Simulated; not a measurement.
## Run report: SnPt3, single-point calculation

- system: SnPt3 (Pm-3m, 4 atoms in the cell)
- method: DFT, PBE, plane waves, PAW, no spin polarisation

The structure derives from an entry of the Crystallography Open Database. Figures and captions count atoms from 1; the log counts them from 0 in places.

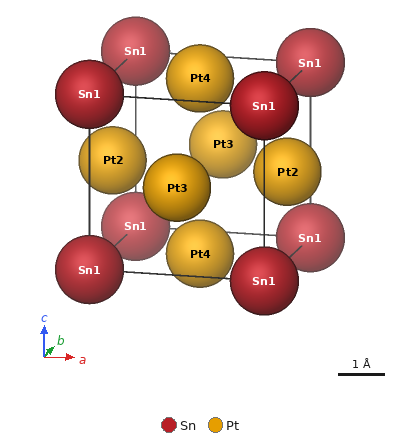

Fig. 1: The structure (spheres-only view of the cell of the calculation, seen slightly off an axis; atoms are numbered from 1 in the order of the input). An atom can appear more than once, as a periodic image.

## Key numbers

| quantity | value |
| --- | --- |
| outcome | converged |
| space group (tolerance 0.01 Å) | Pm-3m (221) |
| electrons treated | 68 |
| free energy | −43594.6432 eV |
| Fermi energy | 21.733 eV |
| pressure | 10.10 GPa |
| largest force (length of the vector) | under 0.001 eV/Å |
| hardware | 4 threads of Arm Neoverse V2, 112 GiB of memory available, shared host |
| wall time | 1.2 s (CPU time 4.2 s) |
| peak memory | 0.4 GiB |

Settings chosen away from the usual ones: scf.algorithm = "density_mixing". Spin–orbit coupling is left out, which matters for Pt. The cell is under a pressure of 10.1 GPa at this level, so it is not at its equilibrium volume.

## The input
```yaml
crystal:
  lattice:
    - [4.0, 0.0, 0.0]
    - [0.0, 4.0, 0.0]
    - [0.0, 0.0, 4.0]
  atoms:
    - { symbol: Sn, position: [0.0, 0.0, 0.0] }
    - { symbol: Pt, position: [0.0, 0.5, 0.5] }
    - { symbol: Pt, position: [0.5, 0.0, 0.5] }
    - { symbol: Pt, position: [0.5, 0.5, 0.0] }
basis:
  ecutwfc: 420
  ecutrho_ratio: 4
kpoints:
  mp_grid: { grid: [8, 8, 8] }
hamiltonian:
  xc: pbe
scf:
  occupations: { method: gaussian, width: 0.05 }
  algorithm: density_mixing
output:
  forces: true
  stress: true
```

Launch command:
```bash
dft run input.yaml --threads 4 --pin off --max-ram 9216MiB --backend cpu --events-out ev --progress --plain --runs-dir out
```

## Output
```
Engine: dft, aarch64-unknown-linux-gnu
Pseudopotentials: kind: paw
Pseudopotential: Sn, paw, valence charge 14, recommended cutoff 420 eV (normal), Sn.paw
Pseudopotential: Pt, paw, valence charge 18, recommended cutoff 420 eV (normal), Pt.paw
Functional definition: PBE
  parameter kappa = 0.804
  parameter beta = 0.06672455060314922
  exchange = pbe_x(kappa = kappa, mu = beta*pi^2/3)
  correlation = pbe_c(beta = beta)
Crystal: 4 atoms, lattice volume = 64.000 Å³
Basis set: ecut = 420 eV, 1237 PW (Γ), exchange–correlation on 54×54×54 points (8 copies of the dense FFT grid, shifted against one another)
Bands: 40, of which v1, the nominal top of the filled ones, is band 34 counted from 1 (33 counted from 0)
Symmetry: 48 space group operations
Space group: Pm-3m (ITA 221), of the structure as read, at distance tolerance 4.0e-5 Å
k-points: 35 of 512
Non-local potential: Sn, projectors of the file, l = 0: 2, l = 1: 2, l = 2: 2, l = 3: 2
Non-local potential: Pt, projectors of the file, l = 0: 3, l = 1: 2, l = 2: 2, l = 3: 1
PAW form: soft (Blöchl's): semilocal exchange-correlation on the pseudo side does not see the compensation charge
PAW one-centre angular grid: Sn, 590 points (default); XC on 64 Gauss nodes
PAW one-centre angular grid: Pt, 590 points (default); XC on 64 Gauss nodes
Initial density: superposition of atomic densities (neutral atoms: chi_scale 0, normalization atom), corrected by the library's trained network
Initial wavefunctions: pseudopotential atomic-orbital guess
Functional: x = pbe(κ = 0.804, μ = 0.2195149727645171), c = pbe(β = 0.06672455060314922)
SCF iter   1: F=—  HF=-43594.642788 eV  |F-HF|=—  |Δ(HF+E_count)|=         —  Δρ=3.93e-3  dr2=8.41e-3  ethr=1.77e-3  ⟨swp⟩=6.3  Hψ=5237  notcnv=0
preconditioner: auto → Resta (q_TF=auto, 2.756 Å⁻¹)  ε∞=7.4  [insulator: Δε(μ)=0.076 eV  Ē_g=12.194 eV  σ=0.050 eV  W_gap=0.60  n_scr=26 (ndim 8)  ℏωp=30.8 eV  f_vac=0.000  D(μ)=0.79/eV (n_scr^D=0)  ε∞_Penn≈7.4]
SCF iter   2: F=—  HF=-43594.643222 eV  |F-HF|=—  |Δ(HF+E_count)|=   4.35e-4  Δρ=2.09e-3  dr2=2.46e-3  ethr=1.24e-5  ⟨swp⟩=1.9  Hψ=1980  notcnv=0  defer=2
SCF iter   3: F=—  HF=-43594.643197 eV  |F-HF|=—  |Δ(HF+E_count)|=   2.49e-5  Δρ=2.48e-4  dr2=6.89e-5  ethr=3.61e-6  ⟨swp⟩=2.0  Hψ=1824  notcnv=0  defer=2
SCF iter   4: F=—  HF=-43594.643206 eV  |F-HF|=—  |Δ(HF+E_count)|=   9.10e-6  Δρ=5.73e-5  dr2=1.30e-6  ethr=1.01e-7  ⟨swp⟩=2.0  Hψ=1913  notcnv=0  defer=2
iter 5 did not close the SCF: its close was put off for the readings that it lacked (scf_convergence_deferred on its scf_iter line)
SCF iter   5: F=-43594.643206 eV  HF=-43594.643206 eV  |F-HF|=4.34e-8  |Δ(HF+E_count)|=   2.47e-8  Δρ=1.10e-5  dr2=7.78e-8  ethr=1.91e-9  ⟨swp⟩=2.0  Hψ=2079  notcnv=0  defer=2
SCF iter   6: F=-43594.643206 eV  HF=-43594.643206 eV  |F-HF|=2.12e-9  |Δ(HF+E_count)|=   1.74e-8  Δρ=2.91e-6  dr2=4.09e-9  ethr=1.14e-10  ⟨swp⟩=2.8  Hψ=4951  notcnv=0
SCF 1 converged in 6 iterations: F = -43594.643206 eV  dr2 = 4.09e-9
  greatest PAW one-centre occupation: 1.000 electrons in one spin orbital (limit 2), on the Pt atom at site 3 (counted from 0), in its partial waves of l = 0
```

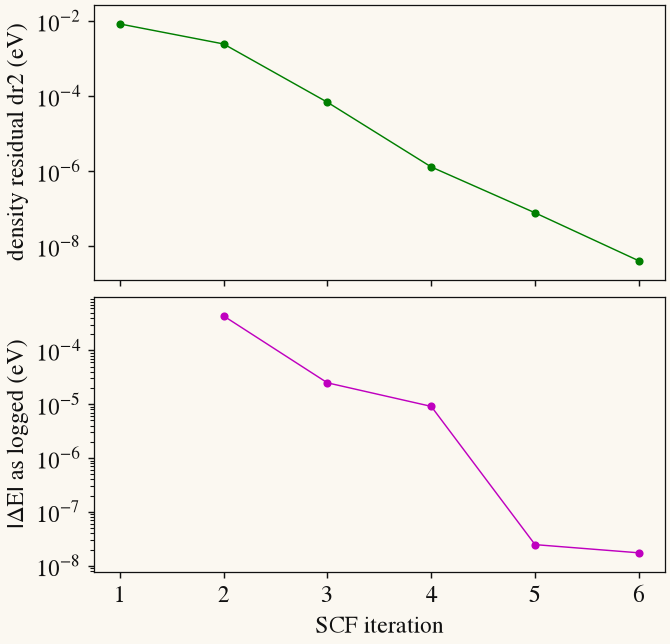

Fig. 2: Convergence of the self-consistent field: density residual dr2 and size of the energy change against the SCF iteration. The residual falls at every step.

```
SCF converged after 6 iterations
Free energy (F): -43594.643206 eV
Harris-Foulkes:  -43594.643206 eV  (|F-HF|=2.12e-9)
Internal energy: -43594.642064 eV  (E = F + TS)
E sigma→0 (E₀):  -43594.642635 eV
Entropy (-TS):   -0.001142 eV (-0.286 meV/atom)
Fermi energy:    21.733049 eV
--- Per-component energies (eV) ---
  E_band       = -418.029626
  E_kinetic    = 2109.856405
  E_local      = -5162.053202  (includes V_loc(G=0)·N_el)
  E_nonlocal   = 569.550354
  E_hartree    = 2151.465021
  E_xc         = -1170.121250
  E_vxc        = -1008.136662  (∫ρ·V_xc dr)
  E_paw        = -32504.691890  (= ΣΔE_a)
  E_vpaw       = -1230.178587  (= ΣTr[D̂ρ^β])
  E_aug_tail   = 0.000586  (compensation charges beyond the density's cutoff)
  E_ewald      = -9588.648090
  E_smearing   = -0.001142  (= −TS)
  E_closure    = -0.000000  (closes the sum)
  Σ components = -43594.643206   (vs F -43594.643206, Δ=0.00e0)
--- Forces (eV/Å), atoms counted from 1 ---
  atom   1  Sn    -0.00000000     0.00000000     0.00000000
  atom   2  Pt     0.00000000     0.00000000     0.00000000
  atom   3  Pt    -0.00000000    -0.00000000    -0.00000000
  atom   4  Pt     0.00000000    -0.00000000     0.00000000
  max |Σ_I F_I| component: 7.40e-29 eV/Å
--- Stress (GPa, compression-positive) ---
       10.101077      -0.000000       0.000000
        0.000000      10.101077       0.000000
        0.000000       0.000000      10.101077
  P = ⅓ Tr σ = 10.1011 GPa (101.011 kbar)
```
